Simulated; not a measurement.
**What do other settings change for liquid calcium in ammonia at 230 K (185 atoms)?**

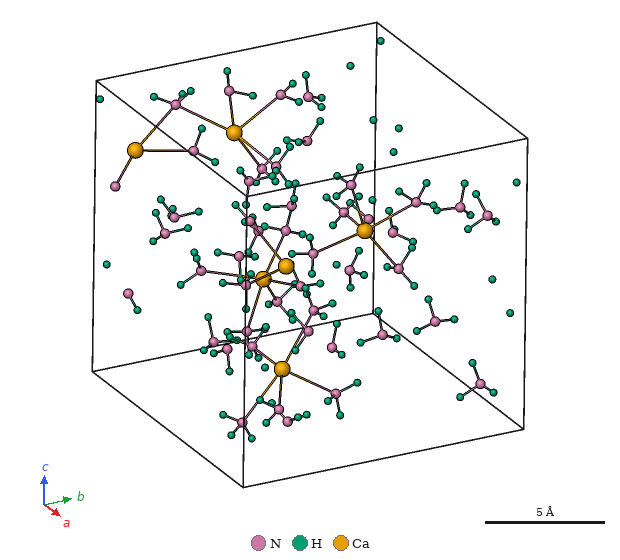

The cell (nitrogen pink, hydrogen teal, calcium orange). Bonds to atoms that aren't drawn are left out. Some periodic images of atoms are drawn too.

Density of this cell: 0.660 g/cm³. The cell holds 185 atoms: 45 N, 135 H and 5 Ca. Cell: a = 13.449 Å, b = 13.449 Å, c = 13.449 Å, α = 90.0°, β = 90.0°, γ = 90.0°. 45 NH3, 5 Ca placed at random, at 0.66 g/cm³; overlaps pushed apart, then 10 ps at 330 K with divalent ions of Li, Roberts, Chakravorty and Merz (J. Chem. Theory Comput. 9, 2733 (2013)); MMFF94 bonds, angles, torsions, charges and radii (Halgren, J. Comput. Chem. 17, 490 (1996)) in harmonic and 12-6 forms; charges of ions scaled by 0.5. Snapshot after 20 ps at 230 K and fixed volume.

Geometry: as built.

Reference run: Kohn-Sham DFT, PBE, PAW (set soft_2), plane waves, cutoff 420 eV, Γ point, fermi-dirac smearing of 0.05 eV.

| Item | Value |
| --- | --- |
| r.m.s. force component | 0.7043 eV/Å |
| pressure | 1.877 GPa |
| spacing of highest filled and lowest empty level | 0.0402 eV |
| SCF cycles | 14 |
| time | 23 s on 8 threads of Intel Xeon Platinum 8488C (Sapphire Rapids), shared host |

Variants, in no order:
A. functional revPBE
B. JTH PAW set (1320 eV)
C. functional BLYP
D. cutoff 200 eV

**Question.** Rank the variants by how far their forces lie from the reference's, least first.

B, A, C, D.

| variant | Δ force, r.m.s. (meV/Å) | share of r.m.s. force (%) |
| --- | --- | --- |
| B. JTH PAW set (1320 eV) | 8.53 | 1.21 |
| A. functional revPBE | 34.2 | 4.85 |
| C. functional BLYP | 67.2 | 9.55 |
| D. cutoff 200 eV | 222 | 31.5 |

[Hosts, paths, dates, database ids (printed as entryN), source tags and the programs' standing remarks are cut or masked in the printed files.]

[The MMFF94 radii named for the starting cell were scaled by 0.96; in molecules described by MMFF94, hydrogen bound to N, O or S took a small fixed 12-6 site in their place.]
